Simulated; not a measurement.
**Single-point calculation of GdAl3Pd2**

System: GdAl3Pd2 (P6/mmm, 6 atoms in the cell).
Method: DFT PBE, scalar-relativistic, plane waves, PAW, spin-polarised.

The structure derives from an entry of the Crystallography Open Database. Figures and captions count atoms from 1; the log counts them from 0 in places.

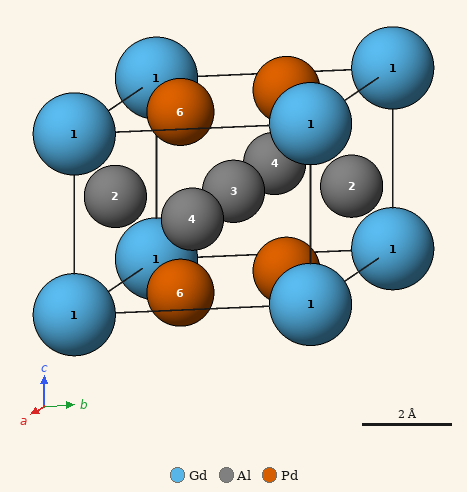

Figure 1. The input geometry (spheres-only view of the cell of the calculation, seen slightly off an axis; atoms are numbered from 1 in the order of the input). An atom can appear more than once, as a periodic image.

Input file
```yaml
crystal:
  lattice:
    - [5.41031664, 0.0, 0.0]
    - [-2.70515832, 4.68547165, 0.0]
    - [0.0, 0.0, 4.20803364]
  atoms:
    - { symbol: Gd, position: [0.0, 0.0, 0.0], spin: 7.0 }
    - { symbol: Al, position: [0.5, 0.0, 0.5] }
    - { symbol: Al, position: [0.5, 0.5, 0.5] }
    - { symbol: Al, position: [0.0, 0.5, 0.5] }
    - { symbol: Pd, position: [0.3333333333, 0.6666666667, 0.0] }
    - { symbol: Pd, position: [0.6666666667, 0.3333333333, 0.0] }
basis:
  ecutwfc: 420
kpoints:
  mp_grid: { grid: [6, 6, 4] }
hamiltonian:
  xc: pbe
scf:
  occupations: { method: gaussian, width: 0.1 }
  lower_state_search: "off"
output:
  forces: true
  stress: true
  eigenvalues: true
  populations: true
  hubbard: { sites: [{ species: Gd, l: f }] }
magnetization:
  spin_polarized: true
```

Run on 8 threads of Intel Xeon @ 2.50GHz (Skylake/Cascade Lake), 64 GiB of memory available, shared host.

Command:
```bash
dft run input.yaml --threads 8 --pin off --max-ram 14336MiB --backend cpu --events-out ev --progress --plain --runs-dir out
```

Output
```
Gd: projections on atomic orbitals take those of the free atom [Kr 4d10] 4f7 5s2 5p6 5d1 6s2, of charge +0.00 (hamiltonian.pseudopotentials.projection_atoms); the dataset's partial waves leave at most 2.5e-4 of an orbital's norm unspanned inside its sphere
Engine: dft, x86_64-unknown-linux-gnu
Pseudopotentials: kind: paw
Pseudopotential: Gd, paw, valence charge 18, recommended cutoff 420 eV (normal), Gd.paw
Pseudopotential: Al, paw, valence charge 3, recommended cutoff 420 eV (normal), Al.paw
Pseudopotential: Pd, paw, valence charge 18, recommended cutoff 420 eV (normal), Pd.paw
Functional definition: PBE
  parameter kappa = 0.804
  parameter beta = 0.06672455060314922
  exchange = pbe_x(kappa = kappa, mu = beta*pi^2/3)
  correlation = pbe_c(beta = beta)
Crystal: 6 atoms, lattice volume = 106.673 Å³
Basis set: ecut = 420 eV, 2061 PW (Γ), exchange–correlation on 80×80×60 points (8 copies of the dense FFT grid, shifted against one another)
Bands: 42, of which v1, the nominal top of the filled ones, is band 32 counted from 1 (31 counted from 0)
Symmetry: 24 space group operations
Space group: P6/mmm (ITA 191), of the structure as read, at distance tolerance 4.7e-5 Å
Magnetic group: BNS 191.233 (UNI 1463), of the structure as read, at distance tolerance 4.7e-5 Å
k-points: 21 of 144
Non-local potential: Gd, projectors of the file, l = 0: 3, l = 1: 2, l = 2: 2, l = 3: 3
Non-local potential: Al, projectors of the file, l = 0: 2, l = 1: 2, l = 2: 1
Non-local potential: Pd, projectors of the file, l = 0: 2, l = 1: 2, l = 2: 2, l = 3: 1
PAW form: soft (Blöchl's): semilocal exchange-correlation on the pseudo side does not see the compensation charge
PAW one-centre angular grid: Gd, 590 points (default); XC on 64 Gauss nodes
PAW one-centre angular grid: Al, 110 points (default); XC on 64 Gauss nodes
PAW one-centre angular grid: Pd, 590 points (default); XC on 64 Gauss nodes
Initial density: superposition of atomic densities (chi_scale 0.1, normalization cell, long waves kept (reshape's long-wave potential 0.00 eV rms))
Starting moments: Σ|m| = 7 μB on 1 of 6 sites
Initial wavefunctions: pseudopotential atomic-orbital guess
Functional: x = pbe(κ = 0.804, μ = 0.2195149727645171), c = pbe(β = 0.06672455060314922)
SCF iter   1: F=—  HF=-24952.887886 eV  |F-HF|=—  |Δ(HF+E_count)|=         —  Δρ=5.15e-1 (↑2.78e-1 ↓5.15e-1)  dr2=1.06e3  dr2_m=2.51e1  M=0.934 μB ∫|m|=1.664 μB  β_m=0.02  ethr=3.10e-3  ⟨swp⟩=6.7  Hψ=6958  notcnv=0
Mixer restart at iter 1: flushing history
preconditioner: auto → Kerker (q_TF=auto, 2.499 Å⁻¹)  [metal: Δε(μ)=0.031 eV  Ē_g=7.699 eV  σ=0.100 eV  W_gap=0.17  n_scr=26 (ndim 8)  ℏωp=23.3 eV  f_vac=0.000  D(μ)=6.67/eV (n_scr^D=70)]
spin=Collinear: Kerker preconditioning applied to the charge; magnetization (m = ρ↑ − ρ↓) channel mixes plain (no charge-response kernel on spin).
SCF iter   2: F=—  HF=-24932.094455 eV  |F-HF|=—  |Δ(HF+E_count)|=    2.08e1  Δρ=4.87e-1 (↑2.54e-1 ↓4.87e-1)  dr2=9.00e2  dr2_m=2.35e1  M=1.050 μB ∫|m|=1.418 μB  β_m=0.02  ethr=3.10e-3  ⟨swp⟩=2.8  Hψ=3472  notcnv=0  defer=148
Mixer restart at iter 2: flushing history
SCF iter   3: F=—  HF=-24914.448022 eV  |F-HF|=—  |Δ(HF+E_count)|=    1.76e1  Δρ=4.32e-1 (↑2.29e-1 ↓4.32e-1)  dr2=7.21e2  dr2_m=1.80e1  M=1.410 μB ∫|m|=1.562 μB  β_m=0.03  ethr=3.10e-3  ⟨swp⟩=2.8  Hψ=3478  notcnv=0  defer=144
Mixer restart at iter 3: flushing history
SCF iter   4: F=—  HF=-24905.049657 eV  |F-HF|=—  |Δ(HF+E_count)|=    9.40e0  Δρ=1.80e-1 (↑1.64e-1 ↓1.80e-1)  dr2=1.01e2  dr2_m=1.63e1  M=6.775 μB ∫|m|=7.327 μB  β_m=0.20  ethr=3.10e-3  ⟨swp⟩=3.1  Hψ=3534  notcnv=0  defer=132
Mixer restart at iter 4: flushing history
SCF iter   5: F=—  HF=-24900.860716 eV  |F-HF|=—  |Δ(HF+E_count)|=    4.19e0  Δρ=1.62e-1 (↑1.30e-1 ↓1.62e-1)  dr2=5.94e1  dr2_m=1.33e1  M=7.044 μB ∫|m|=7.427 μB  β_m=0.15  ethr=3.10e-3  ⟨swp⟩=3.3  Hψ=3225  notcnv=0  defer=80
Mixer restart at iter 5: flushing history
SCF iter   6: F=—  HF=-24898.718021 eV  |F-HF|=—  |Δ(HF+E_count)|=    2.14e0  Δρ=1.43e-1 (↑1.11e-1 ↓1.43e-1)  dr2=4.42e1  dr2_m=1.02e1  M=7.058 μB ∫|m|=7.395 μB  β_m=0.22  ethr=3.10e-3  ⟨swp⟩=2.2  Hψ=2514  notcnv=0  defer=80
Mixer restart at iter 6: flushing history
SCF iter   7: F=—  HF=-24896.292039 eV  |F-HF|=—  |Δ(HF+E_count)|=    2.43e0  Δρ=1.17e-1 (↑8.80e-2 ↓1.17e-1)  dr2=2.86e1  dr2_m=6.69e0  M=7.084 μB ∫|m|=7.353 μB  β_m=0.35  ethr=3.10e-3  ⟨swp⟩=2.1  Hψ=2722  notcnv=0  defer=128
Mixer restart at iter 7: flushing history
SCF iter   8: F=—  HF=-24893.868355 eV  |F-HF|=—  |Δ(HF+E_count)|=    2.42e0  Δρ=8.14e-2 (↑5.95e-2 ↓8.14e-2)  dr2=1.44e1  dr2_m=3.11e0  M=7.086 μB ∫|m|=7.289 μB  β_m=0.61  ethr=3.10e-3  ⟨swp⟩=2.4  Hψ=2790  notcnv=0  defer=130
Mixer restart at iter 8: flushing history
SCF iter   9: F=—  HF=-24892.182488 eV  |F-HF|=—  |Δ(HF+E_count)|=    1.69e0  Δρ=3.98e-2 (↑2.88e-2 ↓3.98e-2)  dr2=4.76e0  dr2_m=5.72e-1  M=7.021 μB ∫|m|=7.174 μB  β_m=0.30  ethr=3.10e-3  ⟨swp⟩=2.5  Hψ=3322  notcnv=0  defer=103
Mixer restart at iter 9: flushing history
spin-set hold released at iteration 9 (site moments contracting): the magnetisation degrees of freedom join the quasi-Newton model from the next iteration; the mixer history was flushed
SCF iter  10: F=—  HF=-24893.609179 eV  |F-HF|=—  |Δ(HF+E_count)|=    1.43e0  Δρ=3.26e-2 (↑2.00e-2 ↓3.26e-2)  dr2=1.00e0  dr2_m=4.71e-1  M=7.090 μB ∫|m|=7.223 μB  β_m=0.65  ethr=3.10e-3  ⟨swp⟩=2.4  Hψ=2859  notcnv=0  defer=100
SCF iter  11: F=—  HF=-24896.090094 eV  |F-HF|=—  |Δ(HF+E_count)|=    2.48e0  Δρ=3.19e-2 (↑2.52e-2 ↓3.19e-2)  dr2=4.68e0  dr2_m=7.17e-2  M=6.898 μB ∫|m|=7.023 μB  β_m=0.55  ethr=1.59e-3  ⟨swp⟩=2.9  Hψ=3903  notcnv=0  defer=108
SCF iter  12: F=—  HF=-24895.574333 eV  |F-HF|=—  |Δ(HF+E_count)|=   5.16e-1  Δρ=1.02e-2 (↑6.04e-3 ↓1.02e-2)  dr2=2.78e-1  dr2_m=5.13e-3  M=7.170 μB ∫|m|=7.261 μB  β_m=0.46  ethr=1.59e-3  ⟨swp⟩=3.5  Hψ=3794  notcnv=0  defer=105
SCF iter  13: F=—  HF=-24895.494154 eV  |F-HF|=—  |Δ(HF+E_count)|=   8.02e-2  Δρ=5.56e-3 (↑2.05e-3 ↓5.56e-3)  dr2=6.52e-2  dr2_m=3.55e-3  M=7.153 μB ∫|m|=7.248 μB  β_m=0.73  ethr=4.41e-4  ⟨swp⟩=2.6  Hψ=3355  notcnv=0  defer=112
SCF iter  14: F=—  HF=-24895.480078 eV  |F-HF|=—  |Δ(HF+E_count)|=   1.41e-2  Δρ=6.65e-3 (↑7.69e-4 ↓6.65e-3)  dr2=4.54e-2  dr2_m=1.03e-2  M=7.102 μB ∫|m|=7.186 μB  β_m=0.68  ethr=1.03e-4  ⟨swp⟩=2.3  Hψ=2987  notcnv=0  defer=112
SCF iter  15: F=—  HF=-24895.476943 eV  |F-HF|=—  |Δ(HF+E_count)|=   3.13e-3  Δρ=2.59e-3 (↑4.12e-4 ↓2.59e-3)  dr2=7.56e-3  dr2_m=1.42e-3  M=7.118 μB ∫|m|=7.203 μB  β_m=0.84  ethr=7.20e-5  ⟨swp⟩=2.0  Hψ=2196  notcnv=0  defer=112
SCF iter  16: F=—  HF=-24895.476932 eV  |F-HF|=—  |Δ(HF+E_count)|=   1.09e-5  Δρ=1.21e-3 (↑1.65e-4 ↓1.21e-3)  dr2=1.85e-3  dr2_m=3.37e-4  M=7.120 μB ∫|m|=7.205 μB  β_m=0.88  ethr=1.20e-5  ⟨swp⟩=2.0  Hψ=2088  notcnv=0  defer=112
SCF iter  17: F=—  HF=-24895.476735 eV  |F-HF|=—  |Δ(HF+E_count)|=   1.98e-4  Δρ=3.35e-4 (↑6.00e-5 ↓3.35e-4)  dr2=1.70e-4  dr2_m=2.67e-5  M=7.122 μB ∫|m|=7.206 μB  β_m=0.78  ethr=2.94e-6  ⟨swp⟩=1.5  Hψ=1987  notcnv=0  defer=112
SCF iter  18: F=—  HF=-24895.476702 eV  |F-HF|=—  |Δ(HF+E_count)|=   3.31e-5  Δρ=2.11e-5 (↑9.78e-6 ↓2.11e-5)  dr2=1.30e-6  dr2_m=1.00e-7  M=7.124 μB ∫|m|=7.207 μB  β_m=0.89  ethr=2.70e-7  ⟨swp⟩=1.9  Hψ=2257  notcnv=0  defer=112
SCF iter  19: F=—  HF=-24895.476720 eV  |F-HF|=—  |Δ(HF+E_count)|=   1.87e-5  Δρ=3.26e-6 (↑2.68e-6 ↓3.26e-6)  dr2=4.60e-8  dr2_m=1.60e-9  M=7.124 μB ∫|m|=7.207 μB  β_m=0.94  ethr=1.59e-10  ⟨swp⟩=11.6  Hψ=9270  notcnv=0
SCF iter  20: F=-24895.476720 eV  HF=-24895.476720 eV  |F-HF|=3.22e-9  |Δ(HF+E_count)|=  1.27e-10  Δρ=1.30e-6 (↑8.41e-7 ↓1.30e-6)  dr2=5.30e-9  dr2_m=1.38e-10  M=7.124 μB ∫|m|=7.207 μB  ethr=7.30e-11  ⟨swp⟩=1.7  Hψ=4796  notcnv=0
SCF 1 converged in 20 iterations: F = -24895.476720 eV  dr2 = 5.30e-9
  greatest PAW one-centre occupation: 0.999 electrons in one spin orbital (limit 2), on the Pd atom at site 5 (counted from 0), in its partial waves of l = 0
```

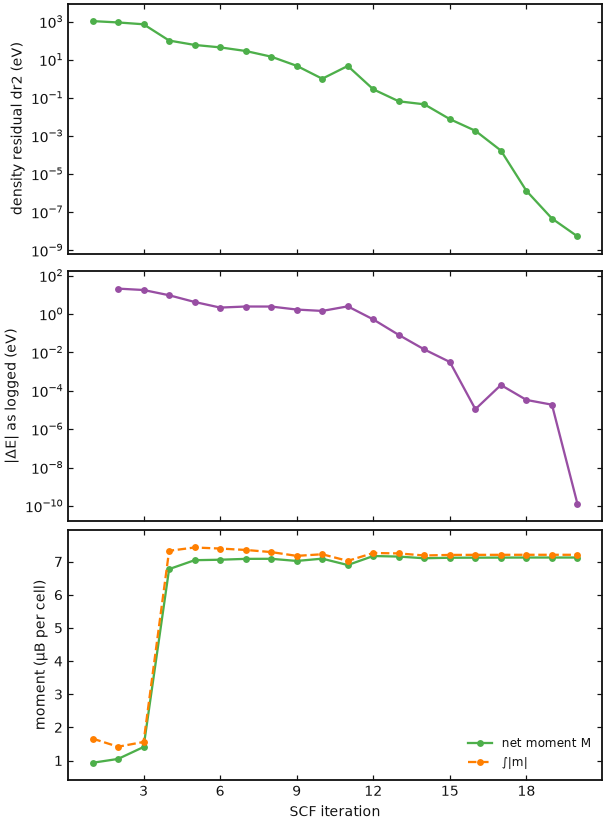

Figure 2. Convergence of the self-consistent field: density residual dr2, size of the energy change and magnetic moment against the SCF iteration. The residual comes down, with one marked jump up, by a factor of about 5, at step 11. The net moment goes from 0.9 to 7.1 μB per cell.

```
SCF converged after 20 iterations
Magnetization: 7.1240 μB (35.0620 up, 27.9380 down)
Absolute magnetization: 7.2103 μB (∫|ρ↑−ρ↓|, with the PAW one-centre terms)
Spin contamination: 0.0789 ħ² per cell (⟨S²⟩ above its minimum at these occupations)
Per-site moments (μB) at R_I (Å): [(6.994828214859016, 1.288504704129179), (-0.002849064495676699, 1.080890163986723), (-0.0028490644956769492, 1.0808901639867232), (-0.002849064495676597, 1.0808901639867228), (-0.0032840034988778264, 1.080890163986723), (-0.003284003498878464, 1.0808901639867228)]
Free energy (F): -24895.476720 eV
Harris-Foulkes:  -24895.476720 eV  (|F-HF|=3.22e-9)
Internal energy: -24895.459135 eV  (E = F + TS)
E sigma→0 (E₀):  -24895.467928 eV
Entropy (-TS):   -0.017585 eV (-2.931 meV/atom)
Fermi energy:    12.916696 eV
--- Per-component energies (eV) ---
  E_band       = -489.240488
  E_kinetic    = 1503.088158
  E_local      = -7866.366740  (includes V_loc(G=0)·N_el)
  E_nonlocal   = 750.264953
  E_hartree    = 3332.398044
  E_xc         = -693.450531
  E_vxc        = -767.889540  (∫ρ·V_xc dr)
  E_paw        = -15351.397994  (= ΣΔE_a)
  E_vpaw       = -773.140452  (= ΣTr[D̂ρ^β])
  E_aug_tail   = 0.000411  (compensation charges beyond the density's cutoff)
  E_ewald      = -6569.995436
  E_smearing   = -0.017585  (= −TS)
  E_closure    = 0.000000  (closes the sum)
  Σ components = -24895.476720   (vs F -24895.476720, Δ=0.00e0)
--- Forces (eV/Å), atoms counted from 1 ---
  atom   1  Gd     0.00000000    -0.00000000     0.00000000
  atom   2  Al     0.00000000     0.00000000     0.00000000
  atom   3  Al     0.00000000     0.00000000     0.00000000
  atom   4  Al     0.00000000     0.00000000     0.00000000
  atom   5  Pd     0.00000000     0.00000000    -0.00000000
  atom   6  Pd     0.00000000    -0.00000000     0.00000000
  max |Σ_I F_I| component: 1.31e-30 eV/Å
--- Stress (GPa, compression-positive) ---
        0.725594       0.000000      -0.000000
        0.000000       0.725594      -0.000000
       -0.000000      -0.000000       2.149958
  P = ⅓ Tr σ = 1.2004 GPa (12.004 kbar)
--- Band table (eV; the first three rows and the last of 42) ---
  k-point 0 ↑: bands = ["-71.9070", "-71.9026", "-37.7635", "-37.7567", "-37.5895", "-37.5895", "-37.5535", "-37.5535", "-31.9497", "-9.3520", "-9.3520", "-9.3492", "3.5795", "7.3359", "8.4167", "8.4167", "8.4618", "8.4930", "8.4930", "8.5065", "8.5300", "8.5418", "8.9037", "8.9037", "8.9906", "8.9906", "9.5247", "9.5247", "9.7019", "9.7019", "10.7565", "10.7565", "12.1538", "12.2221", "12.6454", "12.7326", "12.7326", "15.3033", "15.3033", "16.4125", "16.7912", "16.7912"]
  k-point 1 ↑: bands = ["-71.9070", "-71.9026", "-37.7643", "-37.7571", "-37.5894", "-37.5894", "-37.5535", "-37.5535", "-31.9484", "-9.3922", "-9.3472", "-9.3472", "4.1607", "7.9798", "8.0765", "8.0765", "8.2412", "8.5011", "8.5011", "8.5230", "8.5315", "8.5423", "8.6638", "8.6638", "9.1650", "9.1650", "9.3538", "9.3538", "9.8546", "9.8546", "10.0290", "11.4374", "11.4374", "11.8672", "12.5555", "12.5555", "13.6369", "15.8577", "15.8577", "16.0454", "16.1768", "16.1768"]
  k-point 2 ↑: bands = ["-71.9070", "-71.9026", "-37.7652", "-37.7575", "-37.5893", "-37.5893", "-37.5535", "-37.5535", "-31.9472", "-9.4348", "-9.3424", "-9.3424", "5.1872", "7.1430", "7.8176", "7.8176", "8.5059", "8.5128", "8.5128", "8.5283", "8.5428", "8.6398", "8.6398", "8.9210", "8.9210", "9.3262", "9.4523", "9.4523", "9.7042", "9.8282", "9.9128", "9.9128", "12.3808", "12.3808", "12.3913", "12.3913", "14.6753", "14.6753", "15.2822", "15.4877", "17.0211", "17.7701"]
  k-point 20 ↓: bands = ["-71.9082", "-71.9082", "-37.7609", "-37.7609", "-37.5988", "-37.5772", "-37.5772", "-37.5558", "-28.8665", "-7.2087", "-7.1168", "-7.1168", "6.2316", "6.2316", "7.2934", "8.6119", "8.6119", "8.8641", "9.4711", "9.4711", "9.4853", "9.4853", "9.7945", "10.7690", "10.9237", "10.9237", "11.3712", "11.9848", "13.5437", "13.5437", "13.7201", "13.7602", "13.7602", "13.7921", "13.8454", "14.0139", "14.0139", "15.8673", "15.8673", "17.1310", "17.9234", "18.5155"]
--- Löwdin populations: 6 sites ---
  site symbol       q [e]    m [muB]
     0     Gd     17.6864     7.1236
     1     Al      3.4454    -0.0006
     2     Al      3.4454    -0.0006
     3     Al      3.4454    -0.0006
     4     Pd     17.3075     0.0003
     5     Pd     17.3075     0.0003
  spilling = 0.005755 (of n_electrons = 63.000000)
--- Occupation matrices: 1 shell (Löwdin-built; ε = 2.00e-2, provisional) ---
  Gd0 f_4F: site group D6h (6/mmm)
  Gd0 f_4F up     Tr n = 6.9952  λ = 0.999 0.999 0.999 0.999 0.999 1.000 1.000  [7× z3 0.14 E1u(0.29)]
  Gd0 f_4F dn     Tr n = 0.1123  λ = 0.011 0.012 0.012 0.012 0.020 0.020 0.025  [7× z3 0.14 E1u(0.29)]
  Tr n, λ and their labels are of the run-group-symmetrised matrices; stabiliser: 24 of 48 elements of G0×{1,Θ} (closed), max defect 5.4e-15 at τ = 4.2e-3
```

File populations.tsv
```
# site	symbol	l	j	q_up	q_dn
# orbitals = lowdin
# n_electrons = 63.000000
# spilling = 0.005755
# projection_atom_Gd: [Kr 4d10] 4f7 5s2 5p6 5d1 6s2
0	Gd	0_5S	-	0.980801	0.983959
0	Gd	0_6S	-	0.235691	0.215374
0	Gd	1_5P	-	2.994246	2.989921
0	Gd	2_5D	-	1.199037	0.979846
0	Gd	3_4F	-	6.995236	0.112307
1	Al	0_3S	-	0.442125	0.451838
1	Al	1_3P	-	1.280270	1.271126
2	Al	0_3S	-	0.442125	0.451838
2	Al	1_3P	-	1.280270	1.271126
3	Al	0_3S	-	0.442125	0.451838
3	Al	1_3P	-	1.280270	1.271126
4	Pd	0_4S	-	0.995714	0.995716
4	Pd	1_4P	-	2.994814	2.994161
4	Pd	2_4D	-	4.663374	4.663704
5	Pd	0_4S	-	0.995714	0.995716
5	Pd	1_4P	-	2.994814	2.994161
5	Pd	2_4D	-	4.663374	4.663704
```

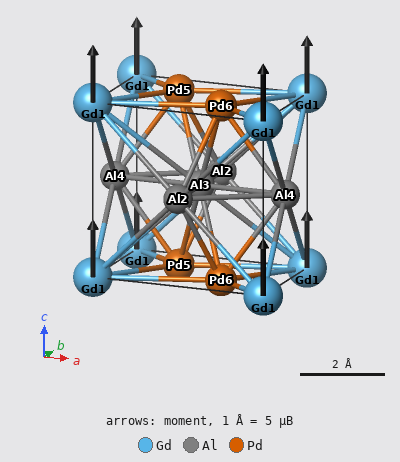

Figure 3. Magnetic moments of the sites as black arrows (ball-and-stick view of the cell of the calculation, seen slightly off an axis; atoms are numbered from 1 in the order of the input); small moments hardly show. The run is collinear, so the axis drawn is arbitrary. Site moments: Gd1 (6.99 μB). They are counted near the atoms and needn't add up to the moment of the cell.

Key numbers

```json
{"quantity": "outcome", "value": "converged"}
{"quantity": "space group (tolerance 0.01 Å)", "value": "P6/mmm (191)"}
{"quantity": "electrons treated", "value": "63"}
{"quantity": "free energy", "value": "−24895.4767 eV"}
{"quantity": "Fermi energy", "value": "12.917 eV"}
{"quantity": "gap on the k-point mesh", "value": "none (metallic)"}
{"quantity": "net moment of the cell", "value": "7.12 μB"}
{"quantity": "integrated absolute moment", "value": "7.21 μB"}
{"quantity": "pressure", "value": "1.20 GPa"}
{"quantity": "largest force (length of the vector)", "value": "under 0.001 eV/Å"}
{"quantity": "wall time", "value": "3.6 s (CPU time 24 s)"}
{"quantity": "peak memory", "value": "0.69 GiB"}
```

Remarks

The electronic state found may not be the lowest one.
